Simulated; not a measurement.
**Ti₃Al₅: single-point calculation**

- system: Ti₃Al₅ (P1, 8 atoms in the cell)
- method: DFT PBE, scalar-relativistic, plane waves, PAW, no spin polarisation

The structure derives from a Materials Project entry. It belongs to a series of runs on one base structure; here: all atoms moved at random (sigma 0.07 Å), cell strained at random (1 %). Figures and captions count atoms from 1; the log counts them from 0 in places.

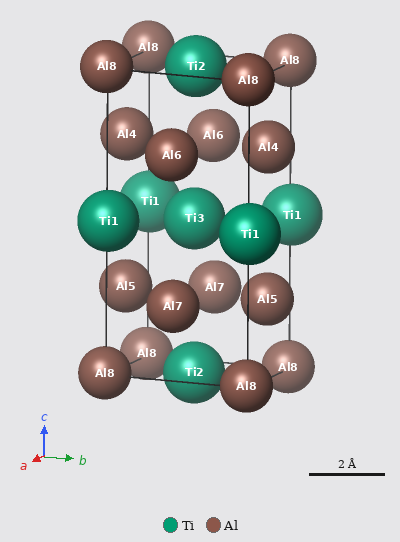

Fig. 1: The input geometry (spheres-only view of the cell of the calculation, set on other vectors, seen slightly off an axis; atoms are numbered from 1 in the order of the input). An atom can appear more than once, as a periodic image.

Input:
```yaml
crystal:
  lattice:
    - [3.9530518922, -0.008935097, 0.1005203087]
    - [-0.008935097, 3.9370432827, 0.040837869]
    - [0.2148529387, 0.0872871987, 8.2548719221]
  atoms:
    - { symbol: Ti, position: [0.0122799727, 0.0064312272, 0.4961120666] }
    - { symbol: Ti, position: [0.4791321974, 0.5129775872, 0.0023034471] }
    - { symbol: Ti, position: [0.4718698172, 0.501870316, 0.5002782004] }
    - { symbol: Al, position: [-0.0180805594, 0.4705008892, 0.2472518695] }
    - { symbol: Al, position: [-0.0061272336, 0.5174100955, 0.7402659765] }
    - { symbol: Al, position: [0.4572386899, 0.0114413318, 0.26135113] }
    - { symbol: Al, position: [0.473779915, 0.0123854919, 0.7548980903] }
    - { symbol: Al, position: [-0.0119153351, -0.0134618292, -0.0053879257] }
basis:
  ecutwfc: 420
kpoints:
  mp_grid: { grid: [8, 8, 4] }
hamiltonian:
  xc: pbe
scf:
  occupations: { method: gaussian, width: 0.1 }
output:
  forces: true
  stress: true
  eigenvalues: true
```

Hardware: 2 threads of Intel Xeon @ 2.50GHz (Skylake/Cascade Lake), 189 GiB of memory available, shared host.

Launched with:
```bash
dft run input.yaml --threads 2 --pin off --max-ram 5120MiB --backend cpu --events-out ev --progress --plain --runs-dir out
```

Output:
```
Engine: dft, x86_64-unknown-linux-gnu
Pseudopotentials: kind: paw
Pseudopotential: Ti, paw, valence charge 12, recommended cutoff 420 eV (normal), Ti.paw
Pseudopotential: Al, paw, valence charge 3, recommended cutoff 420 eV (normal), Al.paw
Functional definition: PBE
  parameter kappa = 0.804
  parameter beta = 0.06672455060314922
  exchange = pbe_x(kappa = kappa, mu = beta*pi^2/3)
  correlation = pbe_c(beta = beta)
Crystal: 8 atoms, lattice volume = 128.373 Å³
Basis set: ecut = 420 eV, 2527 PW (Γ), exchange–correlation on 54×54×120 points (8 copies of the dense FFT grid, shifted against one another)
Bands: 34, of which v1, the nominal top of the filled ones, is band 26 counted from 1 (25 counted from 0)
Symmetry: 1 space group operations
Space group: P1 (ITA 1), of the structure as read, at distance tolerance 5.0e-5 Å
k-points: 132 of 256 (time reversal used)
Non-local potential: Ti, projectors of the file, l = 0: 3, l = 1: 2, l = 2: 3, l = 3: 1
Non-local potential: Al, projectors of the file, l = 0: 2, l = 1: 2, l = 2: 1
PAW form: soft (Blöchl's): semilocal exchange-correlation on the pseudo side does not see the compensation charge
PAW one-centre angular grid: Ti, 590 points (default); XC on 64 Gauss nodes
PAW one-centre angular grid: Al, 110 points (default); XC on 64 Gauss nodes
Initial density: superposition of atomic densities (neutral atoms: chi_scale 0, normalization atom), corrected by the library's trained network
Initial wavefunctions: pseudopotential atomic-orbital guess
Functional: x = pbe(κ = 0.804, μ = 0.2195149727645171), c = pbe(β = 0.06672455060314922)
SCF iter   1: F=—  HF=-10189.200467 eV  |F-HF|=—  |Δ(HF+E_count)|=         —  Δρ=1.25e-2  dr2=6.83e-1  ethr=1.77e-3  ⟨swp⟩=6.6  Hψ=20943  notcnv=0
preconditioner: auto → Kerker (q_TF=auto, 2.339 Å⁻¹)  [metal: Δε(μ)=0.001 eV  Ē_g=4.596 eV  σ=0.100 eV  W_gap=0.01  n_scr=30 (ndim 8)  ℏωp=17.0 eV  f_vac=0.000  D(μ)=5.97/eV (n_scr^D=54)]
SCF iter   2: F=—  HF=-10189.171584 eV  |F-HF|=—  |Δ(HF+E_count)|=   2.89e-2  Δρ=5.65e-3  dr2=1.55e-1  ethr=1.34e-3  ⟨swp⟩=1.0  Hψ=5544  notcnv=0  defer=6
SCF iter   3: F=—  HF=-10189.163572 eV  |F-HF|=—  |Δ(HF+E_count)|=   8.01e-3  Δρ=7.78e-4  dr2=7.09e-4  ethr=3.05e-4  ⟨swp⟩=2.0  Hψ=4504  notcnv=0  defer=28
SCF iter   4: F=—  HF=-10189.163564 eV  |F-HF|=—  |Δ(HF+E_count)|=   7.74e-6  Δρ=2.60e-4  dr2=1.79e-4  ethr=1.39e-6  ⟨swp⟩=2.0  Hψ=5614  notcnv=0  defer=28
SCF iter   5: F=—  HF=-10189.163544 eV  |F-HF|=—  |Δ(HF+E_count)|=   2.04e-5  Δρ=5.69e-5  dr2=1.40e-5  ethr=3.51e-7  ⟨swp⟩=2.0  Hψ=5163  notcnv=0  defer=28
SCF iter   6: F=—  HF=-10189.163469 eV  |F-HF|=—  |Δ(HF+E_count)|=   7.51e-5  Δρ=1.48e-5  dr2=3.61e-7  ethr=2.75e-8  ⟨swp⟩=2.6  Hψ=6179  notcnv=0  defer=242
SCF iter   7: F=-10189.163469 eV  HF=-10189.163469 eV  |F-HF|=2.02e-8  |Δ(HF+E_count)|=   2.31e-8  Δρ=4.34e-6  dr2=2.73e-8  ethr=1.96e-10  ⟨swp⟩=9.2  Hψ=18211  notcnv=0
SCF 1 converged in 7 iterations: F = -10189.163469 eV  dr2 = 2.73e-8
  greatest PAW one-centre occupation: 0.999 electrons in one spin orbital (limit 2), on the Ti atom at site 0 (counted from 0), in its partial waves of l = 0
```

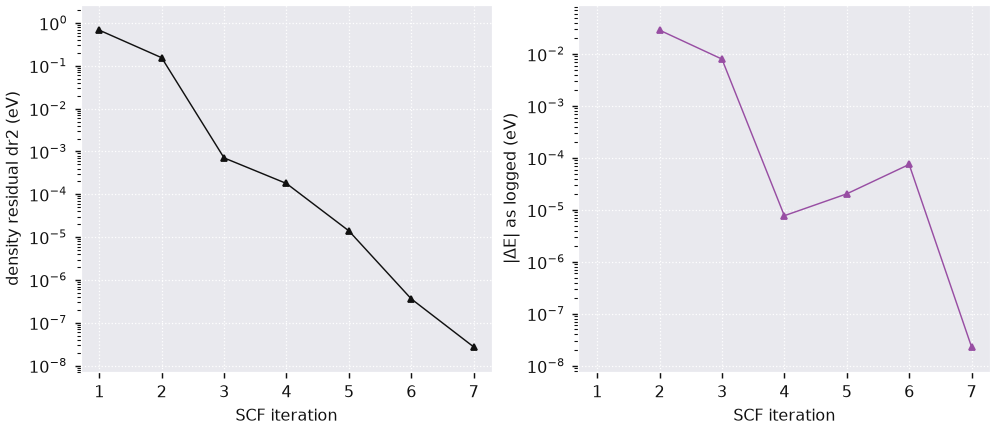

Fig. 2: Convergence of the self-consistent field: density residual dr2 and size of the energy change against the SCF iteration. The residual falls at every step.

```
SCF converged after 7 iterations
Free energy (F): -10189.163469 eV
Harris-Foulkes:  -10189.163469 eV  (|F-HF|=2.02e-8)
Internal energy: -10189.131024 eV  (E = F + TS)
E sigma→0 (E₀):  -10189.147247 eV
Entropy (-TS):   -0.032444 eV (-4.056 meV/atom)
Fermi energy:    10.358824 eV
--- Per-component energies (eV) ---
  E_band       = -486.796022
  E_kinetic    = 938.394042
  E_local      = -3706.201730  (includes V_loc(G=0)·N_el)
  E_nonlocal   = 79.196546
  E_hartree    = 1625.292914
  E_xc         = -493.817784
  E_vxc        = -514.261104  (∫ρ·V_xc dr)
  E_paw        = -5482.335578  (= ΣΔE_a)
  E_vpaw       = -534.502066  (= ΣTr[D̂ρ^β])
  E_aug_tail   = 0.000353  (compensation charges beyond the density's cutoff)
  E_ewald      = -3149.659788
  E_smearing   = -0.032444  (= −TS)
  E_closure    = -0.000000  (closes the sum)
  Σ components = -10189.163469   (vs F -10189.163469, Δ=0.00e0)
--- Forces (eV/Å), atoms counted from 1 ---
  atom   1  Ti    -1.74706680    -0.16228214     0.90493699
  atom   2  Ti     0.32649987    -0.58860579    -0.21885149
  atom   3  Ti     1.07972443     0.17977218    -0.20191808
  atom   4  Al    -0.22605155     0.87496290     0.18622272
  atom   5  Al    -0.53903329    -0.31589133     0.52832436
  atom   6  Al     1.03330293    -0.50641439    -0.99787932
  atom   7  Al     0.45961451    -0.05007133    -0.54389518
  atom   8  Al    -0.38696904     0.56852874     0.34304458
  max |Σ_I F_I| component: 2.11e-5 eV/Å
--- Stress (GPa, compression-positive) ---
        1.193675       0.112207      -5.908129
        0.112207       0.474864      -2.320583
       -5.908129      -2.320583       3.447811
  P = ⅓ Tr σ = 1.7055 GPa (17.055 kbar)
--- Band table (eV; the first three rows and the last of 132) ---
  k-point 0: bands = ["-46.3907", "-46.2014", "-45.8730", "-22.6982", "-22.6852", "-22.6662", "-22.6238", "-22.5690", "-22.5525", "-22.2527", "-22.0351", "-22.0039", "0.6041", "2.3073", "3.9398", "7.3502", "8.0957", "8.3199", "8.3714", "8.5203", "8.9486", "9.2978", "9.3673", "9.6100", "10.1684", "10.5321", "10.5467", "10.9837", "11.4365", "11.8860", "12.4678", "12.5082", "12.5978", "13.0180"]
  k-point 1: bands = ["-46.3907", "-46.2014", "-45.8730", "-22.6981", "-22.6852", "-22.6660", "-22.6242", "-22.5690", "-22.5525", "-22.2527", "-22.0351", "-22.0039", "0.7163", "1.9159", "4.5505", "7.1679", "7.4070", "8.3132", "8.3918", "8.4725", "9.2028", "9.2579", "9.5555", "9.6072", "10.3089", "10.6751", "10.7200", "11.0091", "11.1316", "12.0415", "12.4125", "12.4462", "12.6010", "12.7297"]
  k-point 2: bands = ["-46.3907", "-46.2014", "-45.8730", "-22.6979", "-22.6852", "-22.6658", "-22.6245", "-22.5690", "-22.5525", "-22.2527", "-22.0351", "-22.0039", "0.8952", "1.5450", "5.4398", "6.1688", "7.4362", "8.2753", "8.4167", "8.4568", "9.1264", "9.1749", "9.6035", "10.0314", "10.3447", "10.6210", "10.8463", "11.0221", "11.1024", "12.0598", "12.1640", "12.3304", "12.5445", "12.8300"]
  k-point 131: bands = ["-46.3892", "-46.1835", "-45.8885", "-22.7077", "-22.7014", "-22.6689", "-22.6471", "-22.6305", "-22.5976", "-22.2628", "-21.9838", "-21.9660", "4.4117", "5.0864", "5.1525", "5.6623", "5.7889", "6.0355", "6.3546", "6.5432", "7.9756", "7.9952", "9.1228", "9.2929", "9.5785", "9.6274", "9.9487", "11.6640", "11.6818", "11.9174", "12.1101", "12.3198", "12.5850", "12.6622"]
```

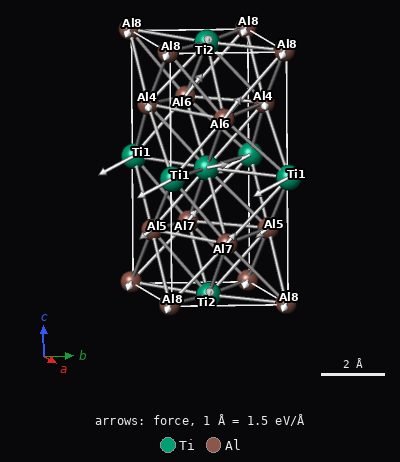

Fig. 3: Forces on the atoms as white arrows (ball-and-stick view of the cell of the calculation, set on other vectors, seen slightly off an axis; atoms are numbered from 1 in the order of the input). The largest act on Ti1 (1.97 eV/Å); Al6 (1.52 eV/Å); Ti3 (1.11 eV/Å); Al4 (0.92 eV/Å), among others. The geometry is not a stationary point of this energy.

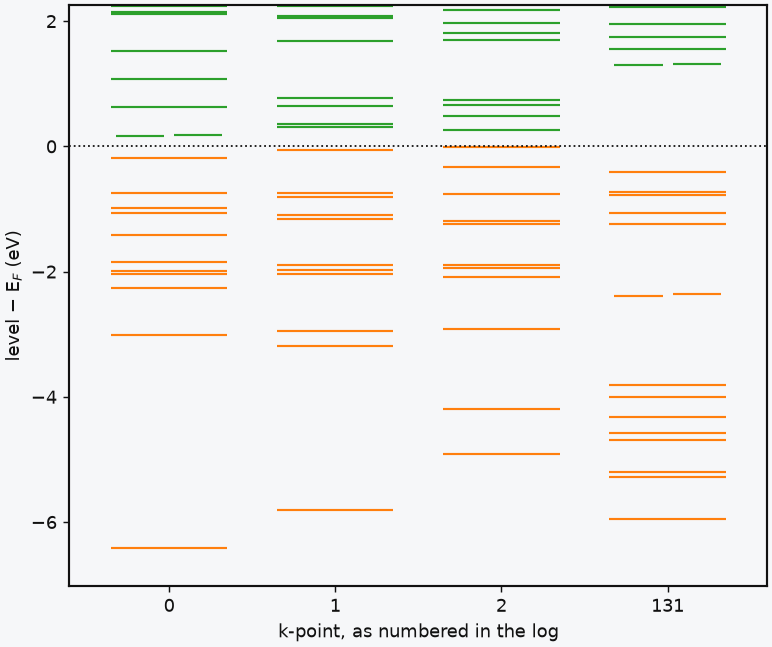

Fig. 4: Kohn–Sham levels near the Fermi level (dotted) at the few k-points that the log prints; levels within 0.02 eV of each other stand side by side. The system is metallic on the full mesh.

Summary:

```json
{"quantity": "outcome", "value": "converged"}
{"quantity": "space group (tolerance 0.01 Å)", "value": "P1 (1)"}
{"quantity": "electrons treated", "value": "51"}
{"quantity": "free energy", "value": "−10189.1635 eV"}
{"quantity": "Fermi energy", "value": "10.359 eV"}
{"quantity": "gap on the k-point mesh", "value": "none (metallic)"}
{"quantity": "pressure", "value": "1.71 GPa"}
{"quantity": "largest force (length of the vector)", "value": "1.974 eV/Å"}
{"quantity": "wall time", "value": "51 s (CPU time 98 s)"}
{"quantity": "peak memory", "value": "0.69 GiB"}
```
